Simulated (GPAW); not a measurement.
## Energy-loss spectra of Sn at finite momentum

Aim: the loss function of Sn against energy and momentum transfer, as electron energy-loss or inelastic X-ray scattering sees it. The cell comes from an older database entry, whose edges can differ from later determinations, mostly by under a per cent.

Main program and level: GPAW 26.7.0; DFT, PBE, plane-wave PAW (GPAW data sets), scalar-relativistic, RPA, finite momentum transfer.

The database entry behind the starting cell differs from later determinations by our own check (about 0.15 % long, nanocrystals), so it need not match the best structure at ambient conditions.

### 1. Set-up

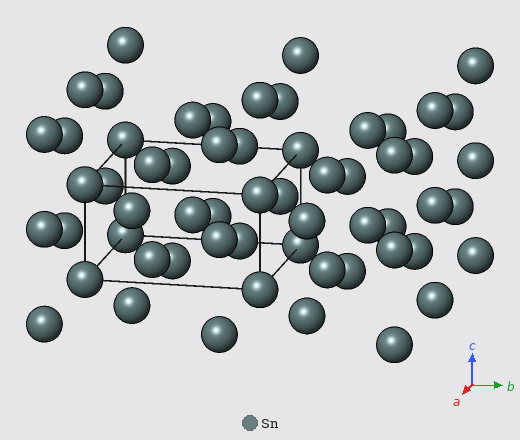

The cell as given, slightly off an axis (tin teal). 2×2×2 cells are drawn. This picture shows the conventional cell, with its axes. Some periodic images of atoms are drawn too.

Coordinates:

```xyz
2
Lattice="-2.9196 2.9196 1.5938 2.9196 -2.9196 1.5938 2.9196 2.9196 -1.5938" Properties=species:S:1:pos:R:3 pbc="T T T"
Sn    0.0000    2.9196    0.7969
Sn    0.0000    0.0000    0.0000
```

### 2. Bands for the response

The response needs many more empty bands than the density does.

This step: DFT, PBE, plane-wave PAW (GPAW data sets), scalar-relativistic, bands at fixed density (GPAW 26.7.0).

Input file nscf.py:

```python
from ase.dft.bandgap import bandgap
from gpaw import GPAW, FermiDirac

calc = GPAW('gs.gpw').fixed_density(kpts={'size': (15, 15, 15), 'gamma': True}, nbands=61, convergence={'bands': 55},
                                    occupations=FermiDirac(0.05), txt='nscf.txt')
print('gap (eV)', bandgap(calc, output=None)[0])
print('direct gap (eV)', bandgap(calc, direct=True, output=None)[0])
print('top band over the Fermi level (eV)', min(calc.get_eigenvalues(kpt=k)[54] for k in range(len(calc.get_ibz_k_points()))) - calc.get_fermi_level())
calc.write('full.gpw', mode='all')
```

The run is started by

```
OMP_NUM_THREADS=1 python nscf.py
```

Numbers of over 12 decimals in the logs are rounded to 6 here.

Output:

```text
Diagonalizing LCAO Hamiltonian
Converting LCAO to pw mode
convergence criteria:
- Maximum integral of absolute [eigenst]ate change: 4e-08 eV^2 / valence electron
maximum number of iterations: 150

SCF iterations
|iter     |      energy | eigst |  dens |
|iter:   1||             | +3.74 |       |
|iter:   2||             | +2.45 |       |
|iter:   3||             | +1.33 |       |
[...]
|iter:  13||             | -6.78 |       |
|iter:  14||             | -7.18 |       |
|iter:  15||             | -7.49c|       |
SCF steps: 15
  __  _  _
 | _ |_)|_||  |
 |__||  | ||/\| - 26.7.0

Versions:
  Python: 3.12.14
  ASE:    3.29.0
  Numpy:  2.5.5
  Scipy:  1.18.1
  Libxc:  7.0.0

Input parameters:
  mode=PW(ecut=500.0),
  convergence={'bands': 55},
  gpts=array([24, 24, 24]),
  kpts=MonkhorstPack(size=(15, 15, 15), gamma=True),
  maxiter=150,
  nbands=61,
  occupations=Occupations(name='fermi-dirac', width=0.05, fixmagmom=False),
  parallel={},
  xc=XC(name='PBE')

--- standard output ---
gap (eV) 0.0
direct gap (eV) 0.0
top band over the Fermi level (eV) 37.475738
```

Elapsed: 13 min, on 1 thread of Arm Neoverse V1, shared host; peak memory 0.61 GiB.

### 3. Loss at finite momentum

At finite momentum transfer the loss function −Im 1/ε shows plasmons and single-particle transitions.

This step: DFT, PBE, plane-wave PAW (GPAW data sets), scalar-relativistic, RPA, finite momentum transfer (GPAW 26.7.0).

Input file eels.py:

```python
import numpy as np
from gpaw.response.df import DielectricFunction

df = DielectricFunction('full.gpw', frequencies={'type': 'nonlinear', 'domega0': 0.03, 'omega2': 8},
                        ecut=50,
                        eta=0.15,
                        nbands=55,
                        txt='df.txt')
for i, q_c in enumerate([[0.0666666667, 0.0000000000, 0.0000000000], [0.1333333333, 0.0000000000, 0.0000000000], [0.2000000000, 0.0000000000, 0.0000000000], [0.2666666667, 0.0000000000, 0.0000000000], [0.3333333333, 0.0000000000, 0.0000000000], [0.4000000000, 0.0000000000, 0.0000000000]]):
    df.get_eels_spectrum(xc='RPA', q_c=np.array(q_c), filename=f'eels_{i}.csv')
```

The run is started by

```
OMP_NUM_THREADS=1 python eels.py
```

Output:

```text
Using integrator: PointIntegrator
NonLinearFrequencyDescriptor(from 0.000 to 65.392 eV, 498 points)
Nonperiodic BCs:  [False False False]
Using integrator: PointIntegrator
NonLinearFrequencyDescriptor(from 0.000 to 65.392 eV, 498 points)
Nonperiodic BCs:  [False False False]
Using integrator: PointIntegrator

Calculating chi0 body with:
    Ground state adapter containing:
    Number of spins: 1
    Number of kpoints: 3375
    Number of irreducible kpoints: 288
    Number of completely occupied states: 12
    Number of partially occupied states: 16

    Linear response parametrization:
    q_c: [0.0666666667, 0.0, 0.0]
    Number of frequency points: 498
    Planewave cutoff: 50.0
    Number of bands: 55
    Number of planewaves: 45
    Broadening (eta): 0.15

Integrating chi0 body.

Symmetries of q_c:
    Direct symmetries (Uq -> q): 2
    Indirect symmetries (TUq -> q): 0
In total 2 allowed symmetries.

1800 groups of equivalent kpoints. 46.666667% reduction.

Integral kind: spectral function
```

Wall time 33 min (1 thread); peak memory 0.28 GiB.

Numbers from this step:

```
centre of weight of the strongest loss peak in the window : 14.04 eV
```

The loss function −Im 1/ε(q,E) has structure finer than the step of the table below, so its rows give means over 5 eV, whole bins alone (the curve runs from 0 to 36 eV). Peaks (eV: height): q = 0.15 Å⁻¹ 14.1: 5.80; q = 0.30 Å⁻¹ 14.3: 5.12; q = 0.45 Å⁻¹ 14.9: 4.87; q = 0.60 Å⁻¹ 15.7: 4.55; q = 0.75 Å⁻¹ 16.4: 4.51.

The momentum lies along (0.00, 0.48, 0.88); sum at mesh points, not converged in k. Loss function −Im 1/ε(q,E) against energy loss; means over each step:

```
energy loss (eV)  q = 0.15 Å⁻¹  q = 0.30 Å⁻¹  q = 0.45 Å⁻¹  q = 0.60 Å⁻¹  q = 0.75 Å⁻¹  q = 0.90 Å⁻¹
               5        0.0579        0.0612        0.0713        0.0871         0.102         0.109
              10         0.543         0.471         0.396         0.341         0.329         0.327
              15          2.63          2.61          2.53          2.36          2.00          1.22
              20         0.185         0.202         0.239         0.311         0.505          1.09
              25         0.319         0.320         0.322         0.329         0.341         0.367
              30         0.234         0.233         0.232         0.232         0.235         0.239
```

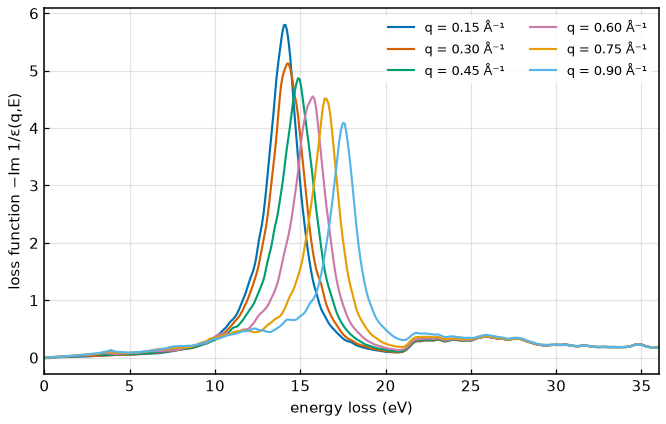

Loss function −Im 1/ε(q,E) against energy loss.

### 4. Results

| Item | Value |
| --- | --- |
| centre of weight of the strongest loss peak in the window (loss at finite momentum, q = 0.15 per Å) | 14.0 eV |

What this shows: At q = 0.15 Å⁻¹ the loss function has distinct maxima near 14.1 eV. Loss at finite momentum: the centre of weight of the main loss peak, taken over the points above half height, moves from 14.0 eV at q = 0.15 Å⁻¹ to 17.5 eV at 0.90 Å⁻¹. Heights and fine structure depend on the k-mesh and the broadening typed. The window ends at 36 eV, and stronger loss can lie above it. 

[Machine, clock and banner lines and Python warnings are left out of the logs.]

[Logs are printed without paths, hosts, clocks, repeated set-up lines and the standing remarks that a program may print on its own settings, such as how far it seeks lower states.]

[Hosts, paths, dates, database ids (printed as entryN), source tags and the programs' standing remarks are cut or masked in the printed files.]
